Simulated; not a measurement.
# Run report: MgI₂, GW calculation

The run: GW calculation of MgI₂ (P-3m1, 3 atoms in the cell). Method and program: G0W0 on r2SCAN, plane waves, PAW, no spin polarisation.

The structure derives from an entry of the Crystallography Open Database. The geometry comes from this level: r2scan-rvv10. It belongs to a series of runs on one base structure; here: starting point.

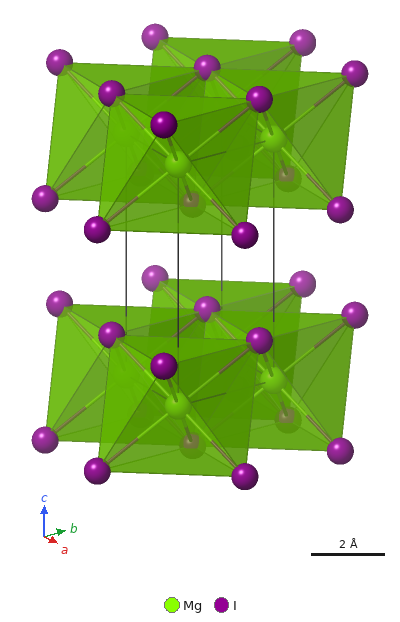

*The structure as given in the input (polyhedral view of the cell of the calculation, seen slightly off an axis; polyhedra are completed across the faces of the cell).*

Input file
```yaml
crystal:
  lattice:
    - [4.1566377873, 0.0, 0.0]
    - [-2.0783188937, 3.5997539182, 0.0]
    - [0.0, 0.0, 6.8756119839]
  atoms:
    - { symbol: Mg, position: [0.0, 0.0, 0.0] }
    - { symbol: I, position: [0.3333333333, 0.6666666667, 0.2425739815] }
    - { symbol: I, position: [0.6666666667, 0.3333333333, 0.7574260185] }
kpoints:
  mp_grid: { grid: [6, 6, 2] }
hamiltonian:
  xc: r2scan
scf:
  occupations: { method: fixed }
gw:
  n_empty_bands: 386
  ecut_chi: 140
  qp_bands: [v2, c2]
  qp_kpoints: band_edges
  screening: { model: contour_deformation }
```

Hardware: 2 threads of Arm Neoverse V1, 24 GiB of memory available, shared host.

Run as:
```bash
dft run input.yaml --threads 2 --pin off --max-ram 3686MiB --backend cpu --events-out ev --progress --plain --runs-dir out
```

The program's output
```
Engine: dft, aarch64-unknown-linux-gnu
Pseudopotentials: kind: paw
Pseudopotential: Mg, paw, valence charge 10, recommended cutoff 500 eV (meta_gga), Mg.paw
Pseudopotential: I, paw, valence charge 17, recommended cutoff 500 eV (meta_gga), I.paw
Functional definition: r2SCAN
  parameter k0 = 0.174
  parameter k1 = 0.065
  parameter a1 = 4.9479
  exchange = r2scan_x(k0 = k0, k1 = k1, a1 = a1)
  correlation = r2scan_c
Crystal: 3 atoms, lattice volume = 102.879 Å³
Basis set: ecut = 500 eV, 2599 PW (Γ), exchange–correlation on 128×128×216 points (64 copies of the dense FFT grid, shifted against one another)
Bands: 27, of which v1, the nominal top of the filled ones, is band 22 counted from 1 (21 counted from 0)
Symmetry: 12 space group operations
Space group: P-3m1 (ITA 164), of the structure as read, at distance tolerance 4.7e-5 Å
k-points: 14 of 72
Non-local potential: Mg, projectors of the file, l = 0: 3, l = 1: 2, l = 2: 1
Non-local potential: I, projectors of the file, l = 0: 2, l = 1: 2, l = 2: 2, l = 3: 2
PAW form: soft (Blöchl's): semilocal exchange-correlation on the pseudo side does not see the compensation charge
PAW frozen core: Mg, regenerated for the run's functional (the file was generated under x = pbe(κ = 0.804, μ = 0.2195149727645171), c = pbe(β = 0.06672455060314922))
PAW frozen core: I, regenerated for the run's functional (the file was generated under x = pbe(κ = 0.804, μ = 0.2195149727645171), c = pbe(β = 0.06672455060314922))
PAW one-centre angular grid: Mg, 302 points (default); XC on 224 Gauss nodes
PAW one-centre angular grid: I, 590 points (default); XC on 160 Gauss nodes
Initial density: superposition of atomic densities (neutral atoms: chi_scale 0, normalization atom), corrected by the library's trained network
Initial wavefunctions: pseudopotential atomic-orbital guess
Functional: x = r2scan, c = r2scan; τ floored in thin density (d = 2e-4 eV/Å³)
SCF iter   1: F=—  HF=-16986.096634 eV  |F-HF|=—  |Δ(HF+E_count)|=         —  Δρ=4.23e-3  dr2=1.58e-2  dr2_τ=2.44e-3  ethr=1.77e-3  ⟨swp⟩=5.1  Hψ=1461  notcnv=0  defer=34
preconditioner: auto → Resta (q_TF=auto, 2.368 Å⁻¹)  ε∞=2.8  [insulator: Δε(μ)=4.145 eV  Ē_g=10.942 eV  n_scr=22 (ndim 8)  ℏωp=14.6 eV  f_vac=0.097  ε∞_Penn≈2.8]
SCF iter   2: F=—  HF=-16986.128831 eV  |F-HF|=—  |Δ(HF+E_count)|=   3.22e-2  Δρ=1.98e-3  dr2=4.89e-3  dr2_τ=7.39e-5  ethr=3.60e-5  ⟨swp⟩=3.0  Hψ=855  notcnv=0  defer=41
SCF iter   3: F=—  HF=-16986.128934 eV  |F-HF|=—  |Δ(HF+E_count)|=   1.03e-4  Δρ=5.16e-4  dr2=2.68e-4  dr2_τ=1.14e-5  ethr=1.11e-5  ⟨swp⟩=3.3  Hψ=706  notcnv=0  defer=41
SCF iter   4: F=—  HF=-16986.129000 eV  |F-HF|=—  |Δ(HF+E_count)|=   6.64e-5  Δρ=1.16e-4  dr2=1.38e-5  dr2_τ=3.02e-7  ethr=6.10e-7  ⟨swp⟩=2.5  Hψ=573  notcnv=0  defer=40
SCF iter   5: F=—  HF=-16986.129003 eV  |F-HF|=—  |Δ(HF+E_count)|=   2.22e-6  Δρ=1.63e-5  dr2=2.17e-7  dr2_τ=4.88e-9  ethr=3.13e-8  ⟨swp⟩=2.2  Hψ=543  notcnv=0  defer=40
SCF iter   6: F=-16986.129003 eV  HF=-16986.129003 eV  |F-HF|=3.68e-9  |Δ(HF+E_count)|=   1.22e-7  Δρ=3.59e-6  dr2=1.41e-8  dr2_τ=3.85e-10  ethr=2.27e-10  ⟨swp⟩=11.4  Hψ=1773  notcnv=0
SCF 1 converged in 6 iterations: F = -16986.129003 eV  dr2 = 1.41e-8
  greatest PAW one-centre occupation: 1.000 electrons in one spin orbital (limit 2), on the Mg atom at site 0 (counted from 0), in its partial waves of l = 0
NSCF: frozen V_eff on 14 k-points
G₀W₀ screening: q 1/14
G₀W₀ screening: q 2/14 (q-point 11)
G₀W₀ screening: q 3/14 (q-point 12)
G₀W₀ screening: q 4/14 (q-point 3)
G₀W₀ screening: q 5/14 (q-point 4)
G₀W₀ screening: q 6/14 (q-point 5)
G₀W₀ screening: q 7/14 (q-point 6)
G₀W₀ screening: q 8/14 (q-point 9)
G₀W₀ screening: q 9/14 (q-point 10)
G₀W₀ screening: q 10/14 (q-point 7)
G₀W₀ screening: q 11/14 (q-point 8)
G₀W₀ screening: q 12/14 (q-point 13)
G₀W₀ screening: q 13/14 (q-point 14)
G₀W₀ screening: q 14/14 (q-point 2)
G₀W₀ self-energy: k 1/12
G₀W₀ self-energy: k 2/12
G₀W₀ self-energy: k 3/12
G₀W₀ self-energy: k 4/12
G₀W₀ self-energy: k 5/12
G₀W₀ self-energy: k 6/12
G₀W₀ self-energy: k 7/12
G₀W₀ self-energy: k 8/12
G₀W₀ self-energy: k 9/12
G₀W₀ self-energy: k 10/12
G₀W₀ self-energy: k 11/12
G₀W₀ self-energy: k 12/12
SCF converged after 6 iterations
Free energy (F): -16986.129003 eV
Harris-Foulkes:  -16986.129003 eV  (|F-HF|=3.68e-9)
Internal energy: -16986.129003 eV  (E = F + TS)
E sigma→0 (E₀):  -16986.129003 eV
Fermi energy:    4.587348 eV
--- Per-component energies (eV) ---
  E_band       = -1170.536823
  E_kinetic    = 453.358266
  E_local      = -5830.446710  (includes V_loc(G=0)·N_el)
  E_nonlocal   = -84.936644
  E_hartree    = 2746.502451
  E_xc         = -269.272979
  E_vxc        = -318.876112  (∫ρ·V_xc dr)
  E_paw        = -9975.240348  (= ΣΔE_a)
  E_vpaw       = -901.407918  (= ΣTr[D̂ρ^β])
  E_aug_tail   = -0.000063  (compensation charges beyond the density's cutoff)
  E_vtau       = 18.762896  (kinetic-family band-sum trace: ∫τ·v_τ [+ j·A + Jᵃ·Aᵃ] dr)
  E_ewald      = -4026.212874
  E_core_change = 0.119898  (= ΣΔE_core)
  E_smearing   = -0.000000  (= −TS)
  E_closure    = -0.000000  (closes the sum)
  Σ components = -16986.129003   (vs F -16986.129003, Δ=0.00e0)
--- Band table (eV; the first three rows and the last of 14) ---
  k-point 0: bands = ["-73.5690", "-39.9142", "-39.9142", "-39.9137", "-39.9137", "-39.9024", "-39.9024", "-39.9018", "-39.9018", "-39.8959", "-39.8956", "-38.6652", "-38.6652", "-38.6650", "-7.8550", "-7.1014", "1.0254", "4.1021", "4.1021", "4.5024", "4.5024", "4.5873", "9.1007", "10.0260", "11.9145", "11.9145", "12.7148"]
  k-point 1: bands = ["-73.5690", "-39.9143", "-39.9143", "-39.9137", "-39.9137", "-39.9022", "-39.9022", "-39.9019", "-39.9019", "-39.8958", "-39.8957", "-38.6652", "-38.6652", "-38.6650", "-7.6932", "-7.3124", "1.9247", "3.1297", "4.2024", "4.2024", "4.3976", "4.3976", "10.0280", "10.1399", "11.7215", "11.7215", "13.0200"]
  k-point 2: bands = ["-73.5690", "-39.9141", "-39.9139", "-39.9138", "-39.9135", "-39.9025", "-39.9025", "-39.9018", "-39.9017", "-39.8958", "-39.8955", "-38.6656", "-38.6653", "-38.6648", "-7.7060", "-7.0261", "1.2280", "3.1300", "3.6658", "3.7943", "4.4402", "4.4856", "9.9144", "10.6489", "11.4491", "12.3012", "12.4268"]
  k-point 13: bands = ["-73.5690", "-39.9136", "-39.9133", "-39.9133", "-39.9133", "-39.9024", "-39.9024", "-39.9024", "-39.9021", "-39.8952", "-39.8952", "-38.6662", "-38.6662", "-38.6642", "-6.9176", "-6.9176", "1.4250", "1.7749", "1.7749", "2.3386", "4.0156", "4.0156", "10.0541", "10.9799", "10.9799", "12.4625", "13.5883"]
--- G₀W₀: contour deformation, 6 samples at zero and on the imaginary axis and 1 off it, 72 q-points, 386 empty bands' worth ---
  eigenvalues of the whole cell's RPA ε∞ on this k-mesh (on a slab, of 1 + 4πα/V) = 3.2872, 3.6767, 3.6767; static W/v taken at q = 0 is 0.288639
  gw.qp_kpoints: band_edges: 12 of 14 stored k-points solved, in 1 pass; an edge of the gap read off the rows below is read off those points alone
    valence top: of the k-points left out ik 9 came nearest to being solved in a further pass, in band 22 (counted from 1, as in the quasiparticle table): it holds the edge there only if its correction is more favourable than any solved in that band by at least 0.650 eV; those differ by 0.087 eV
    conduction bottom: of the k-points left out ik 10 came nearest to being solved in a further pass, in band 23 (counted from 1, as in the quasiparticle table): it holds the edge there only if its correction is more favourable than any solved in that band by at least 0.347 eV; those differ by 0.312 eV
    ik  band        ε_KS         Σx   Σc(E_QP)       V_xc       Z   E_QP_lin       E_QP  E_QP is
     0    21      4.5024   -17.7610     1.3755   -15.2949  0.8076     3.3996     3.4118  root
     0    22      4.5873   -17.9036     1.4525   -15.3415  0.8059     3.4647     3.4778  root
     0    23      9.1007    -6.9385    -3.5997   -10.6586  0.8344     9.2213     9.2211  root
     0    24     10.0260    -5.4907    -3.5245    -9.2366  0.8336    10.2479    10.2475  root
     1    21      4.3976   -17.7097     1.4143   -15.1954  0.8066     3.2849     3.2975  root
     1    22      4.3976   -17.7097     1.4143   -15.1954  0.8066     3.2849     3.2975  root
     1    23     10.0280    -7.1623    -3.7418   -11.1340  0.8265    10.2584    10.2580  root
     1    24     10.1399    -5.6332    -3.5907    -9.4342  0.8321    10.3505    10.3500  root
     2    21      4.4402   -17.7415     1.3960   -15.2531  0.8070     3.3356     3.3479  root
     2    22      4.4856   -17.8141     1.4709   -15.2279  0.8053     3.3568     3.3703  root
     2    23      9.9144    -7.4645    -3.7093   -11.4277  0.8246    10.1689    10.1684  root
     2    24     10.6489    -5.4534    -3.6335    -9.3380  0.8296    10.9006    10.9000  root
     3    21      3.9286   -17.3261     1.5158   -14.6837  0.8033     2.7877     2.8021  root
     3    22      4.2780   -17.5923     1.4468   -15.0398  0.8057     3.1592     3.1723  root
     3    23     10.0143    -6.8535    -3.7128   -10.8993  0.8218    10.3484    10.3474  root
     3    24     11.0275    -6.0451    -3.7440   -10.0363  0.8259    11.2754    11.2748  root
     4    21      4.0985   -17.3782     1.5469   -14.6934  0.8030     2.9458     2.9606  root
     4    22      4.2223   -17.5878     1.4616   -15.0179  0.8051     3.1007     3.1140  root
     4    23      9.2577    -6.1245    -3.4999    -9.9522  0.8268     9.5865     9.5856  root
     4    24     10.7403    -5.5865    -3.6336    -9.4620  0.8299    10.9828    10.9823  root
     5    21      3.6931   -17.0351     1.6702   -14.1901  0.8000     2.5013     2.5182  root
     5    22      3.9979   -17.3717     1.5282   -14.7176  0.8034     2.8576     2.8719  root
     5    23      9.1473    -6.4074    -3.5004   -10.2288  0.8266     9.4691     9.4682  root
     5    24     10.5278    -4.7627    -3.4787    -8.4796  0.8344    10.7664    10.7659  root
     6    21      3.6662   -16.8227     1.6359   -14.0260  0.8002     2.4889     2.5054  root
     6    22      4.1054   -17.5130     1.4966   -14.8992  0.8041     2.9744     2.9882  root
     6    23      8.8173    -6.1494    -3.4011    -9.8629  0.8287     9.1304     9.1296  root
     6    24     10.5723    -5.4729    -3.5771    -9.3071  0.8307    10.8299    10.8293  root
     7    21      3.7639   -17.1557     1.6483   -14.3426  0.8004     2.5826     2.5992  root
     7    22      3.8617   -17.2845     1.5689   -14.5797  0.8022     2.7107     2.7257  root
     7    23      8.7540    -6.3904    -3.4230   -10.1223  0.8283     9.0638     9.0630  root
     7    24     10.3714    -5.1587    -3.4380    -8.8260  0.8349    10.6011    10.6007  root
     8    21      3.8956   -17.2648     1.5432   -14.5852  0.8025     2.7445     2.7593  root
     8    22      4.2736   -17.5830     1.5084   -14.9491  0.8042     3.1340     3.1480  root
     8    23      9.9734    -7.0397    -3.7118   -11.1443  0.8184    10.3676    10.3661  root
     8    24     11.4565    -6.4118    -3.7969   -10.4286  0.8249    11.6769    11.6764  root
    11    21      3.8537   -17.3077     1.5915   -14.5752  0.8012     2.6972     2.7127  root
    11    22      3.9855   -17.3844     1.5795   -14.6608  0.8023     2.8262     2.8414  root
    11    23      9.5126    -7.0244    -3.5761   -10.9645  0.8224     9.8778     9.8766  root
    11    24     10.7575    -5.0450    -3.5123    -8.8269  0.8314    11.0279    11.0272  root
    12    21      3.3331   -16.7742     1.7624   -13.8247  0.7966     2.1275     2.1461  root
    12    22      3.3331   -16.7742     1.7624   -13.8247  0.7966     2.1275     2.1461  root
    12    23      9.0578    -5.9726    -3.4041    -9.7076  0.8283     9.3896     9.3887  root
    12    24     12.6597    -6.7905    -4.0044   -11.2183  0.8095    13.0854    13.0831  root
    13    21      4.0156   -17.4909     1.5707   -14.7830  0.8022     2.8635     2.8785  root
    13    22      4.0156   -17.4909     1.5707   -14.7830  0.8022     2.8635     2.8785  root
    13    23     10.0541    -7.4960    -3.7587   -11.6867  0.8155    10.4881    10.4862  root
    13    24     10.9799    -5.1931    -3.5911    -9.0894  0.8283    11.2860    11.2851  root
```

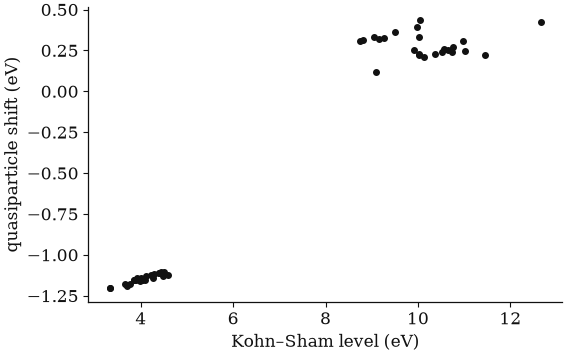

*Quasiparticle corrections (linearised) against the Kohn–Sham levels, for the bands and k-points computed.*

On this mesh the gap goes from 4.17 to 5.59 eV.

Summary

- outcome: converged
- space group (tolerance 0.01 Å): P-3m1 (164)
- electrons treated: 44
- free energy: −16986.1290 eV
- Fermi energy: 4.587 eV
- gap on the k-point mesh: 4.17 eV
- quasiparticle gap on the mesh: 5.59 eV
- wall time: 8.7 min (CPU time 17 min)
- peak memory: 1.1 GiB

Remarks

The GW levels are not extrapolated in basis or mesh.
